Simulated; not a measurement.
# Bi_C (0) in a 36-atom cell of Be2C (Fm-3m), part 2 of 2

How does the lattice of Be2C (Fm-3m) respond to Bi_C at charge 0, and which states lie at the filling edge? The model is a cell of 36 host atoms with 1 C taken out and 1 Bi put in.

Plane-wave PAW DFT, LDA; relaxation and single points of a defect supercell.

So far: The structure; Geometry, LDA.

### 3. Levels and charges at this geometry

Level of this step: plane-wave PAW DFT, LDA; single point of a neutral defect supercell on the structure relaxed with LDA; PAW set soft_1.

This run also reports how far each state near the gap is spread, and the spin density at the nuclei.

File q0_M1.point/input.yaml:

```yaml
crystal:
  checkpoint: "../q0_M1.relax.run"
  host: checkpoint
basis:
  ecutwfc: 420
  xc_grid: 2
hamiltonian:
  xc: lda
  pseudopotentials: { kind: paw, paw: { folder: soft_1 }, xc_functional: pbe }
kpoints:
  mp_grid: { grid: [2, 2, 2], shift: [0.5, 0.5, 0.5] }
magnetization:
  spin_polarized: true
  initial_magnetization: 1
  spin_locking: { lock_magnetization: hard }
scf:
  occupations: { method: fixed }
  max_iter: 80
output:
  forces: true
  eigenvalues: true
  charged_corrections:
    epsilon: 6.91
    static_epsilon: 13.69
    defect_position: [0.5, 0.5, 0.666667]
  eigenstates: { localisation: true }
  populations: true
  efg: {}
  band_densities: [{ bands: [v1, v1] }, { bands: [c1, c1] }]
  write_density: true
  write_potential: true
  volumetric_format: npy
  elf: true
checkpoint:
  write: "../q0_M1.point.run"
  compress: false
  write_wavefunctions: false
  write_every: 100000
```

On the command line:

```console
$ dft run input.yaml --threads 4 --pin off --max-ram 15073MiB --backend cpu --events-out ev --progress --plain --runs-dir out
```

Numbers of over 12 decimals in the logs are rounded to 6 here.

Log:

```text
[...]
crystal.checkpoint: the structure is that of <dir>, a `relax` run, at its step 6: its result, under lda at a charge of 0 e; 36 atoms read, 0 with a starting moment; no density is read with it (checkpoint.read); crystal.structure_sha256 for this input is
Bi: output.efg is read without spin–orbit coupling, which moves field gradients at and beside such atoms by some per cent and up to a factor of two; PAW files take it under magnetization.noncollinear and magnetization.spin_orbit
[...]
Crystal: 36 atoms, lattice volume = 233.190 Å³
Basis set: ecut = 420 eV, 4543 PW (Γ), exchange–correlation on 90×90×128 points (8 copies of the dense FFT grid, shifted against one another)
Bands: 90, of which v1, the nominal top of the filled ones, is band 54 counted from 1 (53 counted from 0)
Symmetry: 1 space group operations
[...]
k-points: 4 of 8 (time reversal used)
[...]
Starting moments: Σ|m| = 1 μB on 36 of 36 sites
[...]
SCF iter   1: F=—  HF=-16885.522680 eV  |F-HF|=—  |Δ(HF+E_count)|=         —  Δρ=5.02e-2 (↑4.92e-2 ↓5.02e-2)  dr2=3.01e1  dr2_m=1.63e-2  M=1.000 μB ∫|m|=1.000 μB  β_m=0.30  ethr=3.10e-3  ⟨swp⟩=5.8  Hψ=3288  notcnv=0  defer=258
[...]
SCF iter   9: F=-16875.893425 eV  HF=-16875.893425 eV  |F-HF|=9.57e-10  |Δ(HF+E_count)|=   1.36e-8  Δρ=6.29e-7 (↑6.29e-7 ↓5.74e-7)  dr2=3.02e-9  dr2_m=3.12e-11  M=1.000 μB ∫|m|=1.001 μB  ethr=9.31e-11  ⟨swp⟩=7.0  Hψ=3058  notcnv=0
SCF 1 converged in 9 iterations: F = -16875.893425 eV  dr2 = 3.02e-9
[...]
SCF converged after 9 iterations
Stability checked in part: among states of this total moment the steps that led to this state did not find it unstable. No probe was made; neither looks for a lower state of another moment (fixed_total_moment; see scf.lower_state_search)
Magnetization: 1.0000 μB (54.0000 up, 53.0000 down)
Absolute magnetization: 1.0007 μB (∫|ρ↑−ρ↓|, with the PAW one-centre terms)
[...]
Per-site moments (μB) at R_I (Å): [(0.00312247, 0.730879), (0.00487011, 0.749337), (0.019181, 0.734064), [... 33 left out ...]
Free energy (F): -16875.893425 eV
[...]
Internal energy: -16875.893425 eV  (E = F + TS)
E sigma→0 (E₀):  -16875.893425 eV
Fermi energy:    13.562494 (↑ 14.121361, ↓ 12.108703) eV
[...]
--- Forces (eV/Å), atoms counted from 1 ---
  atom   1  Be     0.00325936     0.00466017    -0.00409627
  atom   2  Be     0.00180564     0.00167591     0.00230397
  [... 1 atom left out ...]
  atom   4  Be    -0.00944358    -0.00997531    -0.00439566
  [... 2 atoms left out ...]
  atom   7  Be    -0.00255838    -0.00096504     0.00509703
  [... 5 atoms left out ...]
  atom  13  Be    -0.00551732    -0.00017947    -0.00579315
  [... 3 atoms left out ...]
  atom  17  Be     0.00123472     0.00349471     0.00352641
  [... 4 atoms left out ...]
  atom  22  Be    -0.00025788    -0.00430863    -0.00646089
  [... 3 atoms left out ...]
  atom  26  Be     0.00226601     0.00054305     0.00641616
  atom  27  C     -0.00095607    -0.00116578     0.00175810
  [... 4 atoms left out ...]
  atom  32  Be     0.00330933     0.00259017    -0.00468734
  [... 2 atoms left out ...]
  atom  35  Be     0.01027396     0.00965000     0.00738778
  atom  36  Bi    -0.00143603    -0.00213676     0.00087975
  max |Σ_I F_I| component: 1.12e-7 eV/Å
--- PAW observables at the nuclei: V_zz in 10²¹ V/m², potentials from the cell's mean, atoms counted from 1 ---
  [... 6 lines on atoms farther from the defect left out ...]
  atom   4  Be V_zz =    +0.333548   η = 0.1486   by run symmetry: allowed
            electrostatic potential = -247.816034 V   contact ρ = 232.587580 e/Å³   contact ρ_s (e/Å³): all electrons +0.063501, valence +0.066527
  [... 4 lines on atoms farther from the defect left out ...]
  atom   7  Be V_zz =    +0.254236   η = 0.1000   by run symmetry: allowed
[...]
atom  13  Be V_zz =    +0.280388   η = 0.3214   by run symmetry: allowed
[...]
atom  17  Be V_zz =    +0.280489   η = 0.3229   by run symmetry: allowed
[...]
atom  22  Be V_zz =    +0.280709   η = 0.3186   by run symmetry: allowed
[...]
atom  26  Be V_zz =    +0.280873   η = 0.3185   by run symmetry: allowed
[...]
atom  27  C  V_zz =    -1.994885   η = 0.1203   by run symmetry: allowed
[...]
atom  32  Be V_zz =    +0.254869   η = 0.0985   by run symmetry: allowed
[...]
atom  35  Be V_zz =    +0.334033   η = 0.1463   by run symmetry: allowed
[...]
atom  36  Bi V_zz =   -20.978673   η = 0.3939   by run symmetry: allowed
[...]
--- Band table (eV; the first three rows and the last of 8) ---
[...]
[... further k-points left out ...]
--- Löwdin populations: 36 sites ---
  site symbol       q [e]    m [muB]
     0     Be      0.5250     0.0015
     1     Be      0.5427     0.0027
  [... 1 atom left out ...]
     3     Be      0.5331     0.0174
  [... 2 atoms left out ...]
     6     Be      0.5304     0.0044
  [... 5 atoms left out ...]
    12     Be      0.5351     0.0172
  [... 3 atoms left out ...]
    16     Be      0.5349     0.0172
  [... 4 atoms left out ...]
    21     Be      0.5350     0.0172
  [... 3 atoms left out ...]
    25     Be      0.5349     0.0172
    26      C      6.2706     0.0185
  [... 4 atoms left out ...]
    31     Be      0.5304     0.0044
  [... 2 atoms left out ...]
    34     Be      0.5330     0.0173
    35     Bi     16.9404     0.0137
  spilling = 0.074454 (of n_electrons = 107.000000)
--- Band densities, each state counted as filled ---
  window                                       electrons  max residual (eV)  cut levels
  bands: [v1, v1]                    1.000000 + 1.000000             3.0e-4           0
  bands: [c1, c1]                    1.000000 + 1.000000             4.9e-4           0
```

Elapsed: 13 s, on 4 threads of Arm Neoverse V2, shared host; peak memory 0.83 GiB.

In the SCF lines HF is the Harris–Foulkes energy and dr2 the Hartree energy of the density residual, in eV; the loop may stop once dr2 is under the threshold and the program's other checks hold. Hψ counts applications of the Hamiltonian.

States next to the filling edge at the first k-point, on the run's own zero (eigenstates.tsv). The participation number counts the atoms that a state is spread over, of 36; bands count from 0.

```tsv
spin	band	energy (eV)	occupation	participation	largest share on	share
down	47	9.273	1.00	20.4	C30	0.10
down	48	9.385	1.00	22.6	C3	0.09
down	49	9.888	1.00	18.8	C30	0.08
down	50	10.844	1.00	13.5	Bi36	0.17
down	51	11.320	1.00	21.8	Bi36	0.09
down	52	11.922	1.00	10.1	C9	0.19
down	53	13.004	0.00	35.1	Bi36	0.04
down	54	14.387	0.00	31.9	C9	0.05
down	55	14.875	0.00	30.6	Be10	0.04
down	56	14.900	0.00	31.7	Be8	0.05
down	57	15.165	0.00	29.8	Be4	0.06
up	48	9.341	1.00	22.7	C3	0.09
up	49	9.850	1.00	18.8	C30	0.08
up	50	10.796	1.00	13.7	Bi36	0.17
up	51	11.279	1.00	21.9	Bi36	0.08
up	52	11.878	1.00	10.1	C9	0.19
up	53	12.885	1.00	34.8	Bi36	0.04
up	54	14.254	0.00	32.1	C9	0.05
up	55	14.792	0.00	32.1	Be4	0.05
up	56	14.825	0.00	30.7	Be19	0.04
up	57	15.085	0.00	29.9	Be4	0.06
up	58	15.312	0.00	28.6	Be5	0.07
```

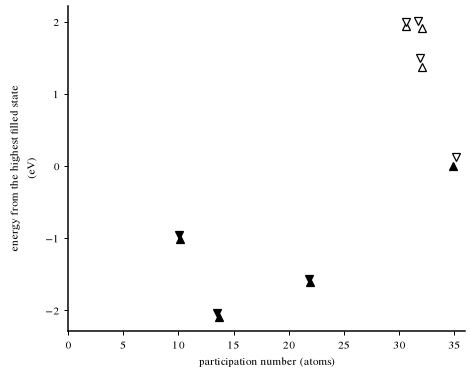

States next to the filling edge at the first k-point: energy against spread. Filled marks are occupied, open marks empty; triangles up and down are the spins.

Valence electrons by atom (Löwdin), nearest atoms first, with the excess over far atoms of the same element, which can also hold differences between inequivalent host sites (the log counts sites from 0):

```tsv
atom	distance from the centre (Å)	electrons	excess
Bi36	0.01	16.940	-
Be13	2.17	0.535	-0.008
Be22	2.17	0.535	-0.008
Be35	2.17	0.533	-0.010
Be17	2.18	0.535	-0.008
Be26	2.18	0.535	-0.008
Be32	2.18	0.530	-0.012
Be7	2.18	0.530	-0.012
```

The atoms' spheres hold 0.33 of the 1 μB, none over 0.02 μB.

Isotropic hyperfine couplings from the contact spin densities (Fermi contact term with core polarisation, no dipolar part), the largest:

```tsv
atom	isotope	distance from the centre (Å)	contact spin density (e/Å³)	A (MHz)
Bi36	209Bi	0.01	17.8	1926.2
C9	13C	3.02	0.739	123.0
C6	13C	4.27	0.616	102.5
C3	13C	4.27	0.615	102.4
C18	13C	3.01	0.473	78.8
C27	13C	3.01	0.473	78.8
C33	13C	3.06	0.432	72.0
C30	13C	3.05	0.432	71.9
C24	13C	3.08	0.279	46.4
C15	13C	3.09	0.278	46.4
```

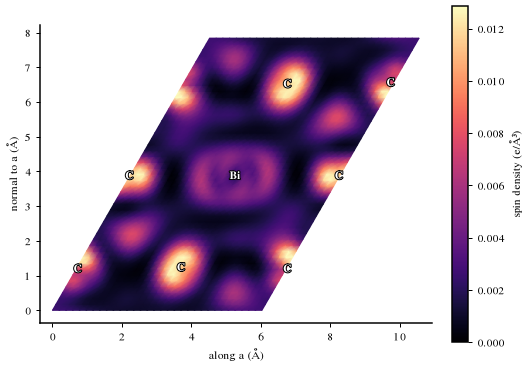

Spin density in the ac plane at fractional y = 0.500, through the centre, with atoms of C and Bi within 0.45 Å of it.

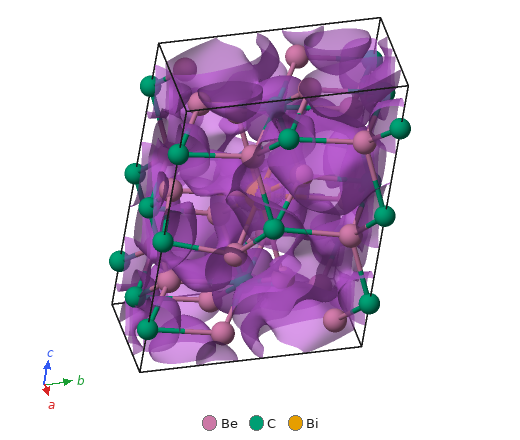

Surface of spin density = 0.0037 e/Å³, which holds about 70 % of the integral of its size.

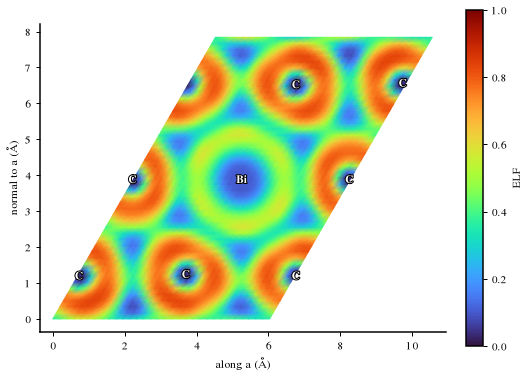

ELF in the ac plane at fractional y = 0.500, through the centre, with atoms of C and Bi within 0.45 Å of it. It is the smooth field of the valence electrons, not physical close to the nuclei.

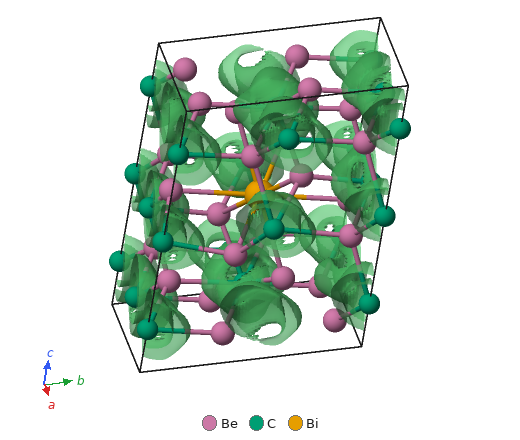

Surface of ELF = 0.77.

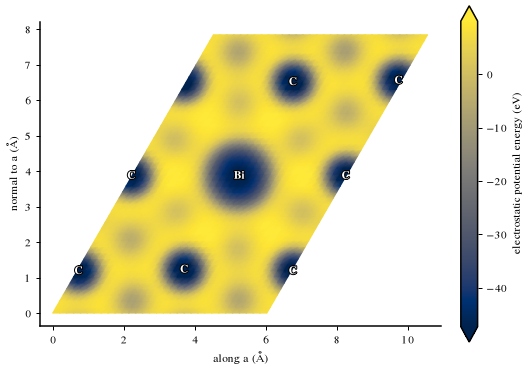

Electrostatic potential energy in the ac plane at fractional y = 0.500, through the centre, with atoms of C and Bi within 0.45 Å of it. With pseudopotentials it is smooth inside the atoms' cores, unlike the true potential.

### 4. Single point

File q0_M1.s4/input.yaml:

```yaml
crystal:
  checkpoint: "../q0_M1.relax.run"
  host: checkpoint
basis:
  ecutwfc: 420
  xc_grid: 2
hamiltonian:
  xc: lda
  pseudopotentials: { kind: paw, paw: { folder: soft_1 }, xc_functional: pbe }
kpoints:
  mp_grid: { grid: [2, 2, 2], shift: [0.5, 0.5, 0.5] }
magnetization:
  spin_polarized: true
  initial_magnetization: 1
  spin_locking: { lock_magnetization: hard }
scf:
  occupations: { method: fixed }
  max_iter: 80
  eigensolver: { kind: davidson }
output:
  forces: true
  eigenvalues: true
  charged_corrections:
    epsilon: 6.91
    static_epsilon: 13.69
    defect_position: [0.5, 0.5, 0.666667]
checkpoint:
  write: "../q0_M1.s4.run"
  compress: false
  write_wavefunctions: false
  write_every: 100000
```

Log:

```text
[...]
davidson cushion auto → on  (no smearing: the cushion is to keep the highest requested band from converging to the state above it; pin scf.eigensolver.cushion to override)
Crystal: 36 atoms, lattice volume = 233.190 Å³
Basis set: ecut = 420 eV, 4543 PW (Γ), exchange–correlation on 90×90×128 points (8 copies of the dense FFT grid, shifted against one another)
Bands: 90, of which v1, the nominal top of the filled ones, is band 54 counted from 1 (53 counted from 0)
Symmetry: 1 space group operations
[...]
k-points: 4 of 8 (time reversal used)
[...]
Starting moments: Σ|m| = 1 μB on 36 of 36 sites
[...]
SCF iter   9: F=-16875.893425 eV  HF=-16875.893425 eV  |F-HF|=1.26e-8  |Δ(HF+E_count)|=  8.22e-10  Δρ=1.27e-6 (↑1.21e-6 ↓1.27e-6)  dr2=1.62e-8  dr2_m=1.35e-11  M=1.000 μB ∫|m|=1.001 μB  ethr=8.96e-11  ⟨swp⟩=4.0  Hψ=2214  notcnv=0
[...]
--- Forces (eV/Å), atoms counted from 1 ---
  atom   1  Be     0.00324578     0.00465579    -0.00409434
  atom   2  Be     0.00180882     0.00168509     0.00229827
  [... 1 atom left out ...]
  atom   4  Be    -0.00944198    -0.00998497    -0.00435732
  [... 2 atoms left out ...]
  atom   7  Be    -0.00256204    -0.00095837     0.00510785
  [... 5 atoms left out ...]
  atom  13  Be    -0.00555180    -0.00019452    -0.00580488
  [... 3 atoms left out ...]
  atom  17  Be     0.00123773     0.00351664     0.00353953
  [... 4 atoms left out ...]
  atom  22  Be    -0.00026182    -0.00433204    -0.00647274
  [... 3 atoms left out ...]
  atom  26  Be     0.00229781     0.00055592     0.00643045
  atom  27  C     -0.00095716    -0.00116606     0.00175807
  [... 4 atoms left out ...]
  atom  32  Be     0.00331761     0.00258590    -0.00469169
  [... 2 atoms left out ...]
  atom  35  Be     0.01027407     0.00966160     0.00734438
  atom  36  Bi    -0.00143571    -0.00213713     0.00088050
  max |Σ_I F_I| component: 1.28e-6 eV/Å
--- Band table (eV; the first three rows and the last of 8) ---
[...]
[... further k-points left out ...]
[key lines of the parts left out:]
SCF converged after 9 iterations
Magnetization: 1.0000 μB (54.0000 up, 53.0000 down)
Free energy (F): -16875.893425 eV
Fermi energy:    13.562495 (↑ 14.121362, ↓ 12.108721) eV
```

It took 11 s on 4 threads; peak memory 0.74 GiB.

The atoms' spheres hold 0.33 of the 1 μB, none over 0.02 μB.

### 5. Single point

q0_M1.s5/input.yaml, as its differences from q0_M1.s4/input.yaml of step 4:

```diff
@@ -18,3 +18,3 @@
   max_iter: 80
-  eigensolver: { kind: davidson }
+  mixing: { algorithm: broyden }
 output:
@@ -27,3 +27,3 @@
 checkpoint:
-  write: "../q0_M1.s4.run"
+  write: "../q0_M1.s5.run"
   compress: false
```

Log:

```text
[...]
Warning: This run holds its total moment fixed (magnetization.spin_locking.lock_magnetization: hard) and mixes its density by anderson or broyden (scf.mixing.algorithm, typed or taken by auto). [...]
[...]
Crystal: 36 atoms, lattice volume = 233.190 Å³
Basis set: ecut = 420 eV, 4543 PW (Γ), exchange–correlation on 90×90×128 points (8 copies of the dense FFT grid, shifted against one another)
Bands: 90, of which v1, the nominal top of the filled ones, is band 54 counted from 1 (53 counted from 0)
Symmetry: 1 space group operations
[...]
k-points: 4 of 8 (time reversal used)
[...]
Starting moments: Σ|m| = 1 μB on 36 of 36 sites
[...]
--- Forces (eV/Å), atoms counted from 1 ---
  atom   1  Be     0.00325557     0.00465645    -0.00409321
  atom   2  Be     0.00180692     0.00167694     0.00230370
  [... 1 atom left out ...]
  atom   4  Be    -0.00944302    -0.00997472    -0.00438042
  [... 2 atoms left out ...]
  atom   7  Be    -0.00255495    -0.00096222     0.00510221
  [... 5 atoms left out ...]
  atom  13  Be    -0.00552635    -0.00017967    -0.00579802
  [... 3 atoms left out ...]
  atom  17  Be     0.00123489     0.00350370     0.00353139
  [... 4 atoms left out ...]
  atom  22  Be    -0.00025826    -0.00431779    -0.00646559
  [... 3 atoms left out ...]
  atom  26  Be     0.00227464     0.00054301     0.00642129
  atom  27  C     -0.00095626    -0.00116603     0.00175847
  [... 4 atoms left out ...]
  atom  32  Be     0.00330626     0.00258748    -0.00469235
  [... 2 atoms left out ...]
  atom  35  Be     0.01027337     0.00964933     0.00737255
  atom  36  Bi    -0.00143621    -0.00213705     0.00087979
  max |Σ_I F_I| component: 1.38e-7 eV/Å
--- Band table (eV; the first three rows and the last of 8) ---
[...]
[... further k-points left out ...]
[key lines of the parts left out:]
SCF converged after 13 iterations
Magnetization: 1.0000 μB (54.0000 up, 53.0000 down)
Free energy (F): -16875.893425 eV
Fermi energy:    13.562497 (↑ 14.121363, ↓ 12.108703) eV
```

Elapsed: 9.7 s, on 4 threads; peak memory 0.74 GiB; 37 s of CPU time.

The atoms' spheres hold 0.33 of the 1 μB, none over 0.02 μB.

### 6. A series in threads

q0_M1.s0/input.yaml, as its differences from q0_M1.s5/input.yaml of step 5:

```diff
@@ -18,3 +18,2 @@
   max_iter: 80
-  mixing: { algorithm: broyden }
 output:
@@ -27,3 +26,3 @@
 checkpoint:
-  write: "../q0_M1.s5.run"
+  write: "../q0_M1.s0.run"
   compress: false
```

Single points on the same structure, on Arm Neoverse V2, shared host:

```tsv
setting	threads	energy less the last (eV)	largest force (eV/Å)	SCF cycles	time	peak memory (GiB)
1	1	0.0000	0.010	9	32 s	0.58
2	2	0.0000	0.010	9	16 s	0.60
4	4	0.0000	0.010	9	8.3 s	0.76
8	4	0.0000	0.010	9	8.7 s	0.75
```

### 7. Summary of results

```yaml
charge: 0
total_moment: 1.00 μB, locked in the input
energy_gained_in_the_first_finished_relaxation_of_this_state_as_set_up: 11.93 eV, from the randomly displaced start
largest_displacement_from_the_ideal_sites: 0.33 Å
neighbours_of_bi36: Be 2.17, Be 2.17, Be 2.17, Be 2.17, Be 2.18, Be 2.18, Be 2.18, Be 2.18 Å
move_of_bi36_off_its_site: 0.00 Å
states_at_the_filling_edge: highest filled above lowest empty
```

At charge 0 the cell relaxes by 11.93 eV from its start (a figure that depends in part on that start) in its first finished relaxation; after the last one (LDA) atoms stand up to 0.33 Å from the ideal sites. The energy fell by 11.930 eV from the randomly displaced start; against the sites as typed, Be4 ends farthest off, by 0.33 Å, once the mean shift is taken out. Under LDA at a 2×2×2 shifted mesh, the highest filled level lies above the lowest empty one, over k-points or spin channels, which fixed occupations don't describe. What this leaves open: the images are only 6.0 Å apart; LDA makes the gap too small and tends to spread out bound carriers; spin–orbit coupling, which can matter with heavy atoms, is left out.

[Logs are printed without paths, hosts, clocks, repeated set-up lines and the standing remarks that a program may print on its own settings, such as how far it seeks lower states.]

[Hosts, paths, dates, database ids (printed as entryN), source tags and the programs' standing remarks are cut or masked in the printed files.]

[A defect's name tells the site on which it was built; relaxed atoms can leave that site.]

[For some hosts the program warned that the k-mesh of the response run may be too coarse for force constants and the static dielectric constant; such warnings are not shown here.]
